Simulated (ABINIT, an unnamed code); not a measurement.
**How the form of the self-energy moves the gap of CaO2 (I4/mmm)**

Wanted: the gap of CaO2 (I4/mmm) under several approximations, with cost.

Calculated with ABINIT 10.8.3; PBEsol and many-body steps on it, plane waves.

**1. Set-up**

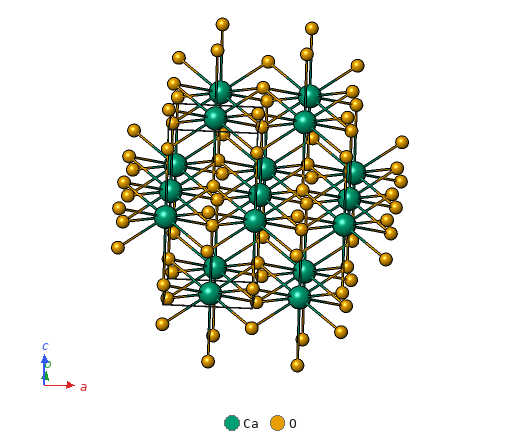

The cell as given, slightly off an axis (calcium teal, oxygen orange). 2×2×1 cells are drawn. This picture shows the conventional cell, with its axes. Some periodic images of atoms are drawn too.

The cell and positions are those that the Materials Project relaxed with its own functionals (PBE, PBE+U or r2SCAN), kept fixed.

**2. Empty states on the mesh, 4×4×4 mesh, 77 bands**

This step: ABINIT 10.8.3; DFT, PBEsol, plane waves, norm-conserving pseudopotentials.

The sums over transitions need many empty states on a uniform mesh; this step solves for them.

run.abi

```
acell 3*1.0 Angstrom
rprim 
  -1.640122151100 1.640122151100 3.357568460000
  1.640122151100 -1.640122151100 3.357568460000
  1.640122151100 1.640122151100 -3.357568460000
ntypat 2
znucl 20 8
natom 3
typat 1 2 2
xred 
  0.500000000000 0.500000000000 0.000000000000
  0.887950980000 0.887950980000 0.000000000000
  0.112049020000 0.112049020000 0.000000000000
pp_dirpath "pseudos"
pseudos "Ca.upf, O.upf"
ecut 36
ngkpt 4 4 4
nshiftk 1
shiftk 0 0 0
kptopt 1
chksymbreak 0
irdden 1
istwfk *1
nband 77
prtvol 0
optdriver 6
gwr_task "HDIAGO"
paral_kgb 0
occopt 1
indata_prefix "in"
outdata_prefix "out"
tmpdata_prefix "tmp"
```

Command:

```sh
$ OMP_NUM_THREADS=1 mpirun -n 4 abinit run.abi > log
```

Output:

```text
.Version 10.8.3 of ABINIT. v10.8.2 released Aug 2026.

 Symmetries : space group I4/m m m (#139); Bravais tI (body-center tetrag.)
[... echo of the input left out ...]
== DATASET  1 ==================================================================
-   mpi_nproc: 4, omp_nthreads: 1 (-1 if OMP is not activated)

--- !DatasetInfo
iteration_state: {dtset: 1, }
dimensions: {natom: 3, nkpt: 13, mband: 77, nsppol: 1, nspinor: 1, nspden: 1, mpw: 2540, }
cutoff_energies: {ecut:  36.0, pawecutdg:  -1.0, }
[...]
Indirect band gap semiconductor
 Fundamental gap:     2.935 (eV)
   VBM:     5.158 (eV) at k: [ 5.0000E-01,  5.0000E-01,  5.0000E-01]
   CBM:     8.093 (eV) at k: [-2.5000E-01, -2.5000E-01,  2.5000E-01]
 Direct gap:         2.936 (eV) at k: [ 5.0000E-01,  5.0000E-01,  5.0000E-01]

== END DATASET(S) ==============================================================
================================================================================

 -outvars: echo values of variables after computation  --------
           etotal      0.0000000000E+00
            nband          77
             nkpt          13
          spgroup         139
 [... the other variables as echoed above ...]

 Calculation completed.
```

Run time: 46 s. Hardware: 4 MPI ranks of Arm Neoverse V2, shared host; peak memory 1.6 GiB.

This step gave:

```
gap                                                           : 2.935 eV
k of the valence top                                          : 0.5, 0.5, 0.5
k of the conduction bottom                                    : -0.25, -0.25, 0.25
least direct gap                                              : 2.936 eV
k points computed                                             : 13
lowest point of the top converged band, above the valence top : 66.9333 eV
```

On this mesh the gap is 2.935 eV.

The density comes from a self-consistent run that is not shown.

**3. Screening, 4×4×4 mesh, 34 bands, screening to 114.3 eV**

The RPA dielectric matrix is built and inverted for each q.

This step: RPA screening on PBEsol, plane waves, norm-conserving pseudopotentials.

Edit run.abi of step 2 so:

```diff
@@ -21,10 +21,11 @@
 chksymbreak 0
-irdden 1
 istwfk *1
-nband 77
-prtvol 0
-optdriver 6
-gwr_task "HDIAGO"
-paral_kgb 0
 occopt 1
+irdwfk 1
+optdriver 3
+nband 34
+ecuteps 4.2
+inclvkb 2
+awtr 1
+symchi 1
 indata_prefix "in"
```

Output:

```text
.Version 10.8.3 of ABINIT. v10.8.2 released Aug 2026.

 Symmetries : space group I4/m m m (#139); Bravais tI (body-center tetrag.)
[... echo of the input left out ...]
== DATASET  1 ==================================================================
-   mpi_nproc: 4, omp_nthreads: 1 (-1 if OMP is not activated)

--- !DatasetInfo
iteration_state: {dtset: 1, }
dimensions: {natom: 3, nkpt: 13, mband: 34, nsppol: 1, nspinor: 1, nspden: 1, mpw: 2540, }
cutoff_energies: {ecut:  36.0, pawecutdg:  -1.0, }
electrons: {nelect:   2.20000000E+01, charge:   0.00000000E+00, occopt:   1.00000000E+00, tsmear:   1.00000000E-02, }

 SCREENING: Calculation of the susceptibility and dielectric matrices

 Based on a program developped by R.W. Godby, V. Olevano, G. Onida, and L. Reining.
 Incorporated in ABINIT by V. Olevano, G.-M. Rignanese, and M. Torrent.
.Using double precision arithmetic ; gwpc =  8

[... cell and pseudopotentials left out ...]
--------------------------------------------------------------------------------

 ==== K-mesh for the wavefunctions ====
 Number of points in the irreducible wedge :    13
[... list of points left out ...]
 Together with 16 symmetry operations and time-reversal symmetry
 yields    64 points in the full Brillouin Zone.

 ==== Q-mesh for the screening function ====
 Number of points in the irreducible wedge :    13
[... list of points left out ...]
 Together with 16 symmetry operations and time-reversal symmetry
 yields    64 points in the full Brillouin Zone.

 setmesh: FFT mesh size selected  =    72x   72x   72
          total number of points  =       373248

 vcoul_init : cutoff-mode = AUXILIARY_FUNCTION
 q-points for optical limit:   1
     1)      0.000010    0.000020    0.000030

- screening: taking advantage of time-reversal symmetry
- Maximum band index for partially occupied states nbvw = 11
- Remaining bands to be divided among processors   nbcw = 23
- Number of bands treated by each node ~5

 Number of electrons calculated from density =   22.0000; Expected =   22.0000
 average of density, n =  0.090238
 r_s =    1.3831
 omega_plasma =   28.9768 [eV]

 calculating chi0 at frequencies [eV] :
  1    0.000000E+00    0.000000E+00
  2    0.000000E+00    2.897677E+01

--------------------------------------------------------------------------------
  q-point number  1        q = ( 0.000000, 0.000000, 0.000000) [r.l.u.]
--------------------------------------------------------------------------------
[... chi0 elements left out ...]
 For q-point:  0.000010 0.000020 0.000030
  dielectric constant =   3.3254
  dielectric constant without local fields =   3.5928

  Average fulfillment of the sum rule on Im[epsilon] for q-point    1 :     32.21  [%]
[... wings left out ...]
  q-point number  2        q = ( 0.250000, 0.000000, 0.000000) [r.l.u.]
--------------------------------------------------------------------------------
[... chi0 elements left out ...]
  Average fulfillment of the sum rule on Im[epsilon] for q-point    2 :     52.86  [%]

 [... 11 further q-points ...]
```

Run time: 2.1 min. Hardware: 4 MPI ranks; peak memory 5.7 GiB.

This step gave:

| Property | Result |
| --- | --- |
| ε∞ with local fields, on this mesh, along the program's q direction | 3.325 |
| the same without local fields | 3.593 |
| plasma frequency | 28.98 eV |
| plane waves in the screening matrix | 105 |

Local fields lower ε∞ by 7 %. On a Γ-centred mesh this coarse the value itself is usually too large, while a short band sum pulls it down.

**4. G0W0, Godby-Needs plasmon pole**

The self-energy is evaluated for the states that the input lists, and the levels follow from it, in one-shot runs by the linearised quasiparticle equation.

This step: G0W0 on PBEsol, plane waves, norm-conserving pseudopotentials.

Edit run.abi of step 3 so:

```diff
@@ -24,8 +24,19 @@
 irdwfk 1
-optdriver 3
+optdriver 4
 nband 34
+gwcalctyp 0
+ecutsigx 36
+symsigma 1
+nkptgw 3
+kptgw 
+  0.5000000000 0.5000000000 0.5000000000
+  -0.2500000000 -0.2500000000 0.2500000000
+  0.0000000000 0.0000000000 0.0000000000
+bdgw 
+  10 13
+  10 13
+  10 13
 ecuteps 4.2
-inclvkb 2
-awtr 1
-symchi 1
+irdscr 1
+ppmodel 1
 indata_prefix "in"
```

Output:

```text
.Version 10.8.3 of ABINIT. v10.8.2 released Aug 2026.

 Symmetries : space group I4/m m m (#139); Bravais tI (body-center tetrag.)
[... echo of the input left out ...]
== DATASET  1 ==================================================================
-   mpi_nproc: 4, omp_nthreads: 1 (-1 if OMP is not activated)

--- !DatasetInfo
iteration_state: {dtset: 1, }
dimensions: {natom: 3, nkpt: 13, mband: 34, nsppol: 1, nspinor: 1, nspden: 1, mpw: 2540, }
cutoff_energies: {ecut:  36.0, pawecutdg:  -1.0, }
electrons: {nelect:   2.20000000E+01, charge:   0.00000000E+00, occopt:   1.00000000E+00, tsmear:   1.00000000E-02, }

 SIGMA: Calculation of the GW corrections

 Based on a program developped by R.W. Godby, V. Olevano, G. Onida, and L. Reining.
 Incorporated in ABINIT by V. Olevano, G.-M. Rignanese, and M. Torrent.
.Using double precision arithmetic ; gwpc =  8

[... cell and pseudopotentials left out ...]
--------------------------------------------------------------------------------

 ==== K-mesh for the wavefunctions ====
 Number of points in the irreducible wedge :    13
[... list of points left out ...]
 Together with 16 symmetry operations and time-reversal symmetry
 yields    64 points in the full Brillouin Zone.

 ==== Q-mesh for screening function ====
 Number of points in the irreducible wedge :    13
[... list of points left out ...]
 Together with 16 symmetry operations and time-reversal symmetry
 yields    64 points in the full Brillouin Zone.

 vcoul_init : cutoff-mode = AUXILIARY_FUNCTION
 q-points for optical limit:   1
     1)      0.000010    0.000020    0.000030
 setmesh: FFT mesh size selected  =   120x  120x  120
          total number of points  =      1728000

 Number of electrons calculated from density =   22.0000; Expected =   22.0000
 average of density, n =  0.090238
 r_s =    1.3831
 omega_plasma =   28.9768 [eV]

 === KS Band Gaps ===
  >>>> For spin  1
   Minimum direct gap =   2.9358 [eV], located at k-point      :   0.5000  0.5000  0.5000
   Fundamental gap    =   2.9348 [eV], Top of valence bands at :   0.5000  0.5000  0.5000
                                       Bottom of conduction at :  -0.2500 -0.2500  0.2500
 SIGMA fundamental parameters:
 PLASMON POLE MODEL  1
 number of plane-waves for SigmaX                 2525
 number of plane-waves for SigmaC and W            105
 number of plane-waves for wavefunctions          2525
 number of bands                                    34
 number of independent spin polarizations            1
 number of spinorial components                      1
 number of k-points in IBZ                          13
 number of q-points in IBZ                          13
 number of symmetry operations                      16
 number of k-points in BZ                           64
 number of q-points in BZ                           64
 number of frequencies for dSigma/dE                 9
 frequency step for dSigma/dE [eV]                0.25
 number of omega for Sigma on real axis              0
 max omega for Sigma on real axis  [eV]           0.00
 zcut for avoiding poles [eV]                     0.10

 EPSILON^-1 parameters (SCR file):
 dimension of the eps^-1 matrix on file            105
 dimension of the eps^-1 matrix used               105
 number of plane-waves for wavefunctions          2525
 number of bands                                    34
 number of q-points in IBZ                          13
 number of frequencies                               2
 number of real frequencies                          1
 number of imag frequencies                          1

 matrix elements of self-energy operator (all in [eV])

 Perturbative Calculation

--- !SelfEnergy_ee
iteration_state: {dtset: 1, }
kpoint     : [   0.500,    0.500,    0.500, ]
spin       : 1
KS_gap     :    2.936
QP_gap     :    5.807
Delta_QP_KS:    2.872
data: !SigmaeeData |
     Band     E0 <VxcDFT>   SigX SigC(E0)      Z dSigC/dE  Sig(E)    E-E0       E
       10   5.158 -20.226 -25.887   5.021   0.797  -0.255 -20.736  -0.510   4.648
       11   5.158 -20.226 -25.887   5.021   0.797  -0.255 -20.736  -0.510   4.648
       12   8.094 -17.996 -11.681  -3.391   0.808  -0.238 -15.634   2.362  10.455
       13   8.174 -12.356  -6.121  -3.488   0.860  -0.163  -9.994   2.361  10.536

--- !SelfEnergy_ee
iteration_state: {dtset: 1, }
kpoint     : [  -0.250,   -0.250,    0.250, ]
spin       : 1
KS_gap     :    3.467
QP_gap     :    6.497
Delta_QP_KS:    3.030
data: !SigmaeeData |
     Band     E0 <VxcDFT>   SigX SigC(E0)      Z dSigC/dE  Sig(E)    E-E0       E
       10   4.626 -19.468 -25.190   4.965   0.798  -0.253 -20.072  -0.604   4.021
       11   4.626 -19.468 -25.190   4.965   0.798  -0.253 -20.072  -0.604   4.021
[...]
--- !SelfEnergy_ee
iteration_state: {dtset: 1, }
kpoint     : [   0.000,    0.000,    0.000, ]
spin       : 1
KS_gap     :    4.770
QP_gap     :    8.097
Delta_QP_KS:    3.327
data: !SigmaeeData |
     Band     E0 <VxcDFT>   SigX SigC(E0)      Z dSigC/dE  Sig(E)    E-E0       E
[...]
11   4.019 -18.590 -24.397   4.903   0.799  -0.252 -19.312  -0.722   3.297
       12   8.788 -13.094  -6.455  -3.597   0.856  -0.168 -10.489   2.605  11.394
       13   9.572 -20.399 -12.835  -3.859   0.795  -0.257 -17.452   2.947  12.519

== END DATASET(S) ==============================================================
================================================================================

 -outvars: echo values of variables after computation  --------
           etotal      0.0000000000E+00
            nband          34
             nkpt          13
          spgroup         139
 [... the other variables as echoed above ...]

 Calculation completed.
```

It took 34 s on 4 MPI ranks; peak memory 7.8 GiB.

Numbers from this step:

```
G0W0 gap on the points computed              : 5.807 eV
starting gap on the mesh                     : 2.935 eV
k of the valence top                         : 0.5, 0.5, 0.5
k of the conduction bottom                   : 0.5, 0.5, 0.5
Z at the valence top                         : 0.797
Z at the conduction bottom                   : 0.808
least direct G0W0 gap on the computed points : 5.807 eV
```

The gap on the mesh goes from 2.93 eV to 5.81 eV, a correction of +2.87 eV.

**5. G0W0, Hybertsen-Louie plasmon pole**

Edit run.abi of step 4 so:

```diff
@@ -40,3 +40,3 @@
 irdscr 1
-ppmodel 1
+ppmodel 2
 indata_prefix "in"
```

Output:

```text
.Version 10.8.3 of ABINIT. v10.8.2 released Aug 2026.

 Symmetries : space group I4/m m m (#139); Bravais tI (body-center tetrag.)
[... echo of the input left out ...]
== DATASET  1 ==================================================================
-   mpi_nproc: 4, omp_nthreads: 1 (-1 if OMP is not activated)

--- !DatasetInfo
iteration_state: {dtset: 1, }
dimensions: {natom: 3, nkpt: 13, mband: 34, nsppol: 1, nspinor: 1, nspden: 1, mpw: 2540, }
cutoff_energies: {ecut:  36.0, pawecutdg:  -1.0, }
electrons: {nelect:   2.20000000E+01, charge:   0.00000000E+00, occopt:   1.00000000E+00, tsmear:   1.00000000E-02, }

 SIGMA: Calculation of the GW corrections

 Based on a program developped by R.W. Godby, V. Olevano, G. Onida, and L. Reining.
 Incorporated in ABINIT by V. Olevano, G.-M. Rignanese, and M. Torrent.
.Using double precision arithmetic ; gwpc =  8

[... cell and pseudopotentials left out ...]
--------------------------------------------------------------------------------

 ==== K-mesh for the wavefunctions ====
 Number of points in the irreducible wedge :    13
[... list of points left out ...]
 Together with 16 symmetry operations and time-reversal symmetry
 yields    64 points in the full Brillouin Zone.

 ==== Q-mesh for screening function ====
 Number of points in the irreducible wedge :    13
[... list of points left out ...]
 Together with 16 symmetry operations and time-reversal symmetry
 yields    64 points in the full Brillouin Zone.

 vcoul_init : cutoff-mode = AUXILIARY_FUNCTION
 q-points for optical limit:   1
     1)      0.000010    0.000020    0.000030
 setmesh: FFT mesh size selected  =   120x  120x  120
          total number of points  =      1728000

 Number of electrons calculated from density =   22.0000; Expected =   22.0000
[...]
number of plane-waves for wavefunctions          2525
 number of bands                                    34
 number of q-points in IBZ                          13
 number of frequencies                               2
 number of real frequencies                          1
 number of imag frequencies                          1

 matrix elements of self-energy operator (all in [eV])

 Perturbative Calculation

--- !SelfEnergy_ee
iteration_state: {dtset: 1, }
kpoint     : [   0.500,    0.500,    0.500, ]
spin       : 1
KS_gap     :    2.936
QP_gap     :    6.596
Delta_QP_KS:    3.660
data: !SigmaeeData |
     Band     E0 <VxcDFT>   SigX SigC(E0)      Z dSigC/dE  Sig(E)    E-E0       E
       10   5.158 -20.226 -25.887   4.631   0.866  -0.154 -21.118  -0.893   4.265
       11   5.158 -20.226 -25.887   4.631   0.866  -0.154 -21.118  -0.893   4.265
       12   8.094 -17.996 -11.681  -3.147   0.874  -0.145 -15.229   2.768  10.861
[...]
--- !SelfEnergy_ee
iteration_state: {dtset: 1, }
kpoint     : [  -0.250,   -0.250,    0.250, ]
spin       : 1
KS_gap     :    3.467
QP_gap     :    7.260
Delta_QP_KS:    3.793
data: !SigmaeeData |
     Band     E0 <VxcDFT>   SigX SigC(E0)      Z dSigC/dE  Sig(E)    E-E0       E
[...]
--- !SelfEnergy_ee
iteration_state: {dtset: 1, }
kpoint     : [   0.000,    0.000,    0.000, ]
spin       : 1
KS_gap     :    4.770
QP_gap     :    8.466
Delta_QP_KS:    3.696
data: !SigmaeeData |
     Band     E0 <VxcDFT>   SigX SigC(E0)      Z dSigC/dE  Sig(E)    E-E0       E
[...]
12   8.788 -13.094  -6.455  -3.806   0.896  -0.116 -10.557   2.537  11.326
       13   9.572 -20.399 -12.835  -3.318   0.864  -0.158 -16.731   3.668  13.240

== END DATASET(S) ==============================================================
================================================================================

 -outvars: echo values of variables after computation  --------
           etotal      0.0000000000E+00
            nband          34
             nkpt          13
          spgroup         139
 [... the other variables as echoed above ...]

 Calculation completed.
```

Wall time 33 s (4 MPI ranks); peak memory 7.9 GiB; 2.2 min of CPU time.

Numbers from this step:

```yaml
g0w0_gap_on_the_points_computed: 6.184 eV
starting_gap_on_the_mesh: 2.935 eV
k_of_the_valence_top: 0.5, 0.5, 0.5
k_of_the_conduction_bottom: 0.5, 0.5, 0.5
z_at_the_valence_top: 0.866
z_at_the_conduction_bottom: 0.897
least_direct_g0w0_gap_on_the_computed_points: 6.184 eV
```

Against G0W0 in ABINIT (4×4×4 mesh, 34 bands, screening to 114.3 eV, Godby-Needs plasmon pole), the gap moves by +0.377 eV.

**6. G0W0, von der Linden-Horsch plasmon pole**

Edit run.abi of step 5 so:

```diff
@@ -40,3 +40,3 @@
 irdscr 1
-ppmodel 2
+ppmodel 3
 indata_prefix "in"
```

Output:

```text
.Version 10.8.3 of ABINIT. v10.8.2 released Aug 2026.

 Symmetries : space group I4/m m m (#139); Bravais tI (body-center tetrag.)
[... echo of the input left out ...]
== DATASET  1 ==================================================================
-   mpi_nproc: 4, omp_nthreads: 1 (-1 if OMP is not activated)

--- !DatasetInfo
iteration_state: {dtset: 1, }
dimensions: {natom: 3, nkpt: 13, mband: 34, nsppol: 1, nspinor: 1, nspden: 1, mpw: 2540, }
cutoff_energies: {ecut:  36.0, pawecutdg:  -1.0, }
[...]
Band     E0 <VxcDFT>   SigX SigC(E0)      Z dSigC/dE  Sig(E)    E-E0       E
[...]
12   8.788 -13.094  -6.455  -3.727   0.914  -0.094 -10.432   2.662  11.451
       13   9.572 -20.399 -12.835  -3.664   0.863  -0.158 -17.031   3.368  12.940

== END DATASET(S) ==============================================================
================================================================================

 -outvars: echo values of variables after computation  --------
           etotal      0.0000000000E+00
            nband          34
             nkpt          13
          spgroup         139
 [... the other variables as echoed above ...]

 Calculation completed.
```

It took 33 s on 4 MPI ranks; peak memory 7.9 GiB.

This step gave:

```
G0W0 gap on the points computed              : 5.916 eV
starting gap on the mesh                     : 2.935 eV
k of the valence top                         : 0.5, 0.5, 0.5
k of the conduction bottom                   : 0.5, 0.5, 0.5
least direct G0W0 gap on the computed points : 5.916 eV
```

Against G0W0 in ABINIT (4×4×4 mesh, 34 bands, screening to 114.3 eV, Godby-Needs plasmon pole), the gap moves by +0.109 eV.

(Continued in part 2 of 2.)

[Paths, hosts, dates, memory and timing lines, banners, echoed tables and standing remarks are left out of the program output.]

[Logs are printed without paths, hosts, clocks, repeated set-up lines and the standing remarks that a program may print on its own settings, such as how far it seeks lower states.]

[Runs of the session that timed out or met a known fault of the program may be left out.]

[Hosts, paths, dates, database ids (printed as entryN), source tags and the programs' standing remarks are cut or masked in the printed files.]

[G0W0 gaps are taken among the corrected bands and points alone; a level outside them can change the order at an edge.]

[Where the unnamed code stands beside ABINIT at settings called matched, ABINIT's density can come from a denser mesh and the files from another edition; pairs whose starting gaps differed by over 0.03 eV were left out, so agreement reads better than it is.]
